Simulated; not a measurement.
## Single-point calculation, with input and output: Ni

- system: Ni (Fm-3m, 4 atoms in the cell)
- method: DFT, RPBE, plane waves, PAW, spin-polarised

The structure derives from an entry of the Crystallography Open Database. Figures and captions count atoms from 1; the log counts them from 0 in places.

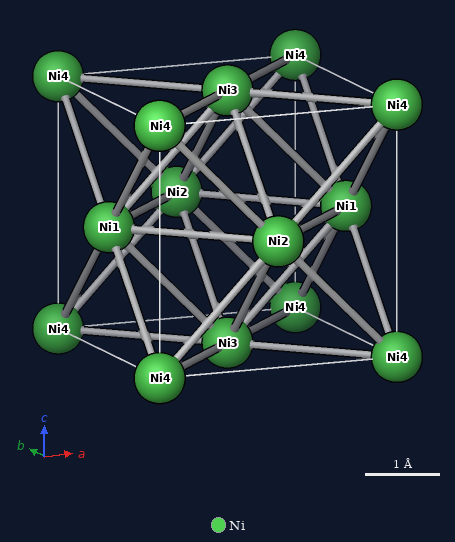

Figure 1. The input geometry (ball-and-stick view of the cell of the calculation, seen slightly off an axis; atoms are numbered from 1 in the order of the input). Near neighbours in the crystal (not all of them lie inside the picture): Ni has 12 Ni at 2.49 Å.

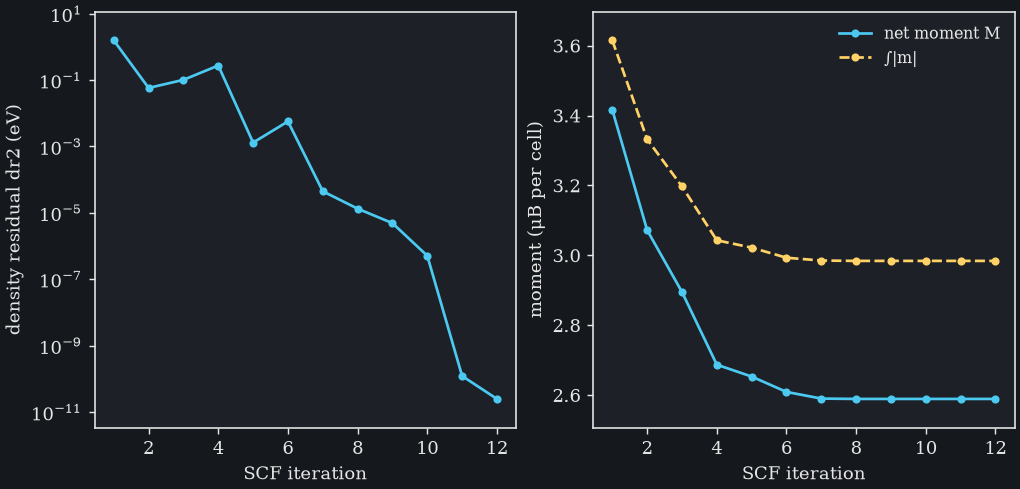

Figure 2. Convergence of the self-consistent field: density residual dr2 and magnetic moment against the SCF iteration. The residual falls unevenly and jumps up by a factor of two or more 2 times on the way down. The net moment goes from 3.4 to 2.6 μB per cell.

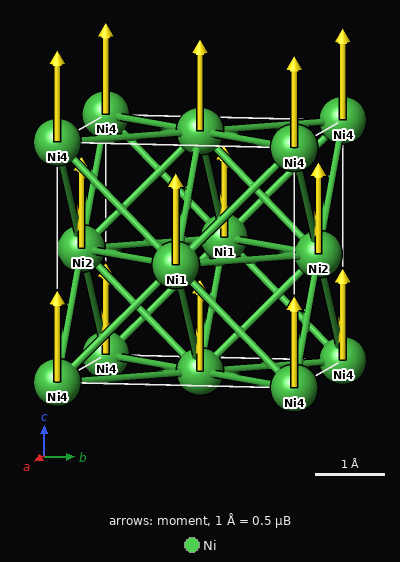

Figure 3. Magnetic moments of the sites as yellow arrows (ball-and-stick view of the cell of the calculation, seen at an oblique angle; atoms are numbered from 1 in the order of the input); small moments hardly show. The run is collinear, so the axis drawn is arbitrary. Site moments: all 4 Ni atoms (0.69 μB). They are counted near the atoms and needn't add up to the moment of the cell.

These pictures come from the run below.

Input
```yaml
crystal:
  lattice:
    - [3.5185213045, 0.0, 0.0]
    - [0.0, -3.5185213045, 0.0]
    - [0.0, 0.0, -3.5185213045]
  atoms:
    - { symbol: Ni, position: [0.0, 0.5, 0.5], spin: 0.75 }
    - { symbol: Ni, position: [0.5, 0.0, 0.5], spin: 0.75 }
    - { symbol: Ni, position: [0.5, 0.5, 0.0], spin: 0.75 }
    - { symbol: Ni, position: [0.0, 0.0, 0.0], spin: 0.75 }
basis:
  ecutwfc: 420
kpoints:
  mp_grid: { grid: [10, 10, 10] }
hamiltonian:
  xc: rpbe
scf:
  occupations: { method: gaussian, width: 0.15 }
output:
  forces: true
  eigenvalues: true
  stress: true
magnetization:
  spin_polarized: true
```

Run as:
```bash
dft run input.yaml --threads 1 --pin off --max-ram 2560MiB --backend cpu --events-out ev --progress --plain --runs-dir out
```

The program's output
```
Engine: dft, aarch64-unknown-linux-gnu
Pseudopotentials: kind: paw
Pseudopotential: Ni, paw, valence charge 18, recommended cutoff 420 eV (normal), Ni.paw
Functional definition: RPBE
  parameter kappa = 0.804
  parameter beta = 0.06672455060314922
  exchange = rpbe_x(kappa = kappa, mu = beta*pi^2/3)
  correlation = pbe_c(beta = beta)
Crystal: 4 atoms, lattice volume = 43.559 Å³
Basis set: ecut = 420 eV, 847 PW (Γ), exchange–correlation on 48×48×48 points (8 copies of the dense FFT grid, shifted against one another)
Bands: 45, of which v1, the nominal top of the filled ones, is band 36 counted from 1 (35 counted from 0)
Symmetry: 192 space group operations
Space group: Fm-3m (ITA 225), of the structure as read, at distance tolerance 3.5e-5 Å
Magnetic group: BNS 225.116 (UNI 1618), of the structure as read, at distance tolerance 3.5e-5 Å
k-points: 56 of 1000
Non-local potential: Ni, projectors of the file, l = 0: 3, l = 1: 2, l = 2: 3, l = 3: 1
PAW form: soft (Blöchl's): semilocal exchange-correlation on the pseudo side does not see the compensation charge
PAW frozen core: Ni, regenerated for the run's functional, and the local potential with it (the file was generated under x = pbe(κ = 0.804, μ = 0.2195149727645171), c = pbe(β = 0.06672455060314922))
PAW one-centre angular grid: Ni, 590 points (default); XC on 64 Gauss nodes
Initial density: superposition of atomic densities (chi_scale 0.1, normalization cell)
Starting moments: Σ|m| = 3 μB on 4 of 4 sites
Initial wavefunctions: pseudopotential atomic-orbital guess
Functional: x = rpbe, c = pbe(β = 0.06672455060314922)
iter 1 solved again at ethr=2.16e-3 eV; its pass at ethr=3.10e-3 eV (dr2=1.56e0 eV) is discarded
SCF iter   1: F=—  HF=-23375.665315 eV  |F-HF|=—  |Δ(HF+E_count)|=         —  Δρ=7.59e-2 (↑1.08e-2 ↓7.59e-2)  dr2=1.56e0  dr2_m=5.98e-1  M=3.416 μB ∫|m|=3.615 μB  β_m=0.30  ethr=2.16e-3  ⟨swp⟩=1.5  Hψ=21469  notcnv=0
Mixer restart at iter 1: flushing history
preconditioner: auto → Kerker (q_TF=auto, 2.967 Å⁻¹)  [metal: Δε(μ)=0.014 eV  Ē_g=8.437 eV  σ=0.150 eV  W_gap=0.05  n_scr=18 (ndim 8)  ℏωp=35.6 eV  f_vac=0.000  D(μ)=6.17/eV (n_scr^D=92)]
spin=Collinear: Kerker preconditioning applied to the charge; magnetization (m = ρ↑ − ρ↓) channel mixes plain (no charge-response kernel on spin).
SCF iter   2: F=—  HF=-23375.668442 eV  |F-HF|=—  |Δ(HF+E_count)|=   3.13e-3  Δρ=2.48e-2 (↑2.48e-2 ↓1.63e-2)  dr2=5.76e-2  dr2_m=1.11e-1  M=3.072 μB ∫|m|=3.332 μB  β_m=0.32  ethr=2.16e-3  ⟨swp⟩=2.0  Hψ=7690  notcnv=0
SCF iter   3: F=—  HF=-23376.933599 eV  |F-HF|=—  |Δ(HF+E_count)|=    1.27e0  Δρ=1.77e-2 (↑1.77e-2 ↓1.15e-2)  dr2=1.01e-1  dr2_m=1.85e-2  M=2.895 μB ∫|m|=3.197 μB  β_m=0.56  ethr=8.00e-5  ⟨swp⟩=2.1  Hψ=9044  notcnv=0  defer=202
SCF iter   4: F=—  HF=-23378.588227 eV  |F-HF|=—  |Δ(HF+E_count)|=    1.65e0  Δρ=2.03e-2 (↑1.34e-2 ↓2.03e-2)  dr2=2.73e-1  dr2_m=8.07e-3  M=2.687 μB ∫|m|=3.043 μB  β_m=0.47  ethr=8.00e-5  ⟨swp⟩=2.0  Hψ=9266  notcnv=0  defer=227
SCF iter   5: F=—  HF=-23378.894092 eV  |F-HF|=—  |Δ(HF+E_count)|=   3.06e-1  Δρ=2.48e-3 (↑2.09e-3 ↓2.48e-3)  dr2=1.30e-3  dr2_m=9.83e-4  M=2.653 μB ∫|m|=3.022 μB  β_m=0.64  ethr=8.00e-5  ⟨swp⟩=2.0  Hψ=9671  notcnv=0  defer=234
SCF iter   6: F=—  HF=-23378.953802 eV  |F-HF|=—  |Δ(HF+E_count)|=   5.97e-2  Δρ=3.17e-3 (↑1.36e-3 ↓3.17e-3)  dr2=5.65e-3  dr2_m=6.09e-4  M=2.609 μB ∫|m|=2.993 μB  β_m=0.64  ethr=1.81e-6  ⟨swp⟩=2.0  Hψ=8134  notcnv=0  defer=230
SCF iter   7: F=—  HF=-23378.966641 eV  |F-HF|=—  |Δ(HF+E_count)|=   1.28e-2  Δρ=2.07e-4 (↑1.73e-4 ↓2.07e-4)  dr2=4.44e-5  dr2_m=1.78e-6  M=2.590 μB ∫|m|=2.985 μB  β_m=0.82  ethr=1.81e-6  ⟨swp⟩=2.0  Hψ=9191  notcnv=0  defer=230
SCF iter   8: F=—  HF=-23378.966668 eV  |F-HF|=—  |Δ(HF+E_count)|=   2.66e-5  Δρ=1.03e-4 (↑1.03e-4 ↓1.03e-4)  dr2=1.33e-5  dr2_m=2.39e-9  M=2.589 μB ∫|m|=2.984 μB  β_m=0.91  ethr=6.16e-8  ⟨swp⟩=2.2  Hψ=7030  notcnv=0  defer=230
SCF iter   9: F=—  HF=-23378.966667 eV  |F-HF|=—  |Δ(HF+E_count)|=   1.96e-7  Δρ=1.10e-4 (↑3.16e-5 ↓1.10e-4)  dr2=4.87e-6  dr2_m=8.19e-7  M=2.589 μB ∫|m|=2.984 μB  β_m=0.96  ethr=1.85e-8  ⟨swp⟩=2.0  Hψ=7177  notcnv=0  defer=230
SCF iter  10: F=—  HF=-23378.966668 eV  |F-HF|=—  |Δ(HF+E_count)|=   9.11e-7  Δρ=3.99e-5 (↑8.57e-6 ↓3.99e-5)  dr2=5.07e-7  dr2_m=1.40e-7  M=2.589 μB ∫|m|=2.984 μB  β_m=0.98  ethr=6.77e-9  ⟨swp⟩=2.1  Hψ=6278  notcnv=0  defer=230
SCF iter  11: F=—  HF=-23378.966668 eV  |F-HF|=—  |Δ(HF+E_count)|=   1.91e-8  Δρ=2.20e-6 (↑1.51e-6 ↓2.20e-6)  dr2=1.21e-10  dr2_m=1.36e-9  M=2.589 μB ∫|m|=2.984 μB  β_m=0.99  ethr=7.04e-10  ⟨swp⟩=2.1  Hψ=7076  notcnv=0  defer=230
SCF iter  12: F=-23378.966668 eV  HF=-23378.966668 eV  |F-HF|=3.64e-11  |Δ(HF+E_count)|=   1.19e-9  Δρ=3.65e-7 (↑3.65e-7 ↓1.26e-7)  dr2=2.47e-11  dr2_m=2.01e-11  M=2.589 μB ∫|m|=2.984 μB  ethr=1.00e-12  ⟨swp⟩=6.4  Hψ=18702  notcnv=0
SCF 1 converged in 12 iterations: F = -23378.966668 eV  dr2 = 2.47e-11
  greatest PAW one-centre occupation: 1.001 electrons in one spin orbital (limit 2), on the Ni atom at site 3 (counted from 0), in its partial waves of l = 1
SCF converged after 12 iterations
Magnetization: 2.5891 μB (37.2946 up, 34.7054 down)
Absolute magnetization: 2.9877 μB (∫|ρ↑−ρ↓|, with the PAW one-centre terms)
Spin contamination: 0.0313 ħ² per cell (⟨S²⟩ above its minimum at these occupations)
Per-site moments (μB) at R_I (Å): [(0.6890495687395823, 1.0262877380915312), (0.6890495687395823, 1.0262877380915312), (0.6890495687395823, 1.0262877380915312), (0.6890495687395823, 1.0262877380915312)]
Free energy (F): -23378.966668 eV
Harris-Foulkes:  -23378.966668 eV  (|F-HF|=3.64e-11)
Internal energy: -23378.892531 eV  (E = F + TS)
E sigma→0 (E₀):  -23378.929600 eV
Entropy (-TS):   -0.074137 eV (-18.534 meV/atom)
Fermi energy:    18.309466 eV
--- Per-component energies (eV) ---
  E_band       = -1131.654933
  E_kinetic    = 1127.224504
  E_local      = -13755.142627  (includes V_loc(G=0)·N_el)
  E_nonlocal   = 2541.549271
  E_hartree    = 5745.268590
  E_xc         = -339.176265
  E_vxc        = -436.873646  (∫ρ·V_xc dr)
  E_paw        = -6539.580024  (= ΣΔE_a)
  E_vpaw       = -2098.951390  (= ΣTr[D̂ρ^β])
  E_aug_tail   = 0.002471  (compensation charges beyond the density's cutoff)
  E_ewald      = -12158.861068
  E_core_change = -0.177381  (= ΣΔE_core)
  E_smearing   = -0.074137  (= −TS)
  E_closure    = 0.000000  (closes the sum)
  Σ components = -23378.966668   (vs F -23378.966668, Δ=0.00e0)
--- Forces (eV/Å), atoms counted from 1 ---
  atom   1  Ni     0.00000000    -0.00000000     0.00000000
  atom   2  Ni     0.00000000     0.00000000     0.00000000
  atom   3  Ni    -0.00000000     0.00000000     0.00000000
  atom   4  Ni    -0.00000000    -0.00000000    -0.00000000
  max |Σ_I F_I| component: 1.59e-29 eV/Å
--- Stress (GPa, compression-positive) ---
        5.660601       0.000000       0.000000
        0.000000       5.660601       0.000000
        0.000000       0.000000       5.660601
  P = ⅓ Tr σ = 5.6606 GPa (56.606 kbar)
--- Band table (eV; the first three rows and the last of 112) ---
  k-point 0 ↑: bands = ["-85.5359", "-85.4919", "-85.4919", "-85.4919", "-45.9228", "-45.9228", "-45.9228", "-45.7992", "-45.7992", "-45.7992", "-45.7992", "-45.7992", "-45.7992", "-45.7180", "-45.7180", "-45.7180", "9.2004", "13.5951", "13.5951", "13.5951", "14.0521", "14.0521", "14.0521", "15.8259", "15.8259", "15.8259", "17.0127", "17.0127", "17.7245", "17.7245", "17.7245", "17.7951", "17.7951", "17.7951", "17.7951", "17.7951", "17.7951", "20.6665", "20.6665", "20.6665", "27.4392", "27.4392", "27.4392", "33.0739", "33.0739"]
  k-point 1 ↑: bands = ["-85.5348", "-85.4930", "-85.4919", "-85.4919", "-45.9198", "-45.9198", "-45.9180", "-45.8022", "-45.8022", "-45.7993", "-45.7993", "-45.7972", "-45.7972", "-45.7232", "-45.7200", "-45.7200", "9.3310", "13.6029", "13.6629", "13.6629", "14.0922", "14.0961", "14.0961", "15.7788", "15.8624", "15.8624", "16.9693", "17.0296", "17.5066", "17.5066", "17.6681", "17.6681", "17.7065", "17.7300", "17.7300", "17.7952", "17.7952", "20.0021", "21.0649", "21.0649", "27.4713", "27.4713", "28.3331", "32.3101", "32.3101"]
  k-point 2 ↑: bands = ["-85.5317", "-85.4961", "-85.4919", "-85.4919", "-45.9110", "-45.9110", "-45.9039", "-45.8110", "-45.8110", "-45.7997", "-45.7997", "-45.7915", "-45.7915", "-45.7383", "-45.7258", "-45.7258", "9.7172", "13.5906", "13.8527", "13.8527", "14.2096", "14.2290", "14.2290", "15.6434", "15.9708", "15.9708", "16.8467", "16.9072", "16.9072", "17.0788", "17.5073", "17.5073", "17.5480", "17.5480", "17.6546", "17.7955", "17.7955", "18.6591", "21.9923", "21.9923", "27.5722", "27.5722", "30.3856", "30.7933", "30.7934"]
  k-point 55 ↓: bands = ["-84.6323", "-84.6323", "-84.6323", "-84.6323", "-45.0876", "-45.0876", "-45.0876", "-45.0876", "-44.8954", "-44.8954", "-44.8954", "-44.8954", "-44.8954", "-44.8954", "-44.8954", "-44.8954", "13.8450", "13.8450", "13.8450", "13.8450", "16.4993", "16.4993", "16.4993", "16.4993", "16.4993", "16.4993", "16.4993", "16.4993", "17.8189", "17.8189", "17.8189", "17.8189", "18.4764", "18.4764", "18.4764", "18.4764", "18.4764", "18.4764", "18.4764", "18.4764", "24.3493", "24.3493", "24.3493", "24.3493", "40.1084"]
```

Key numbers

```tsv
quantity	value
outcome	converged
space group (tolerance 0.01 Å)	Fm-3m (225)
electrons treated	72
free energy	−23378.9667 eV
Fermi energy	18.309 eV
gap on the k-point mesh	none (metallic)
net moment of the cell	2.59 μB
integrated absolute moment	2.99 μB
pressure	5.66 GPa
largest force (length of the vector)	under 0.001 eV/Å
hardware	1 thread of Arm Neoverse V2, 128 GiB of memory available, shared host
wall time	19 s
peak memory	0.49 GiB
```

Notes

Settings chosen away from the usual ones: hamiltonian.xc set to rpbe (from pbe). The cell is under a pressure of 5.7 GPa at this level, so it is not at its equilibrium volume.
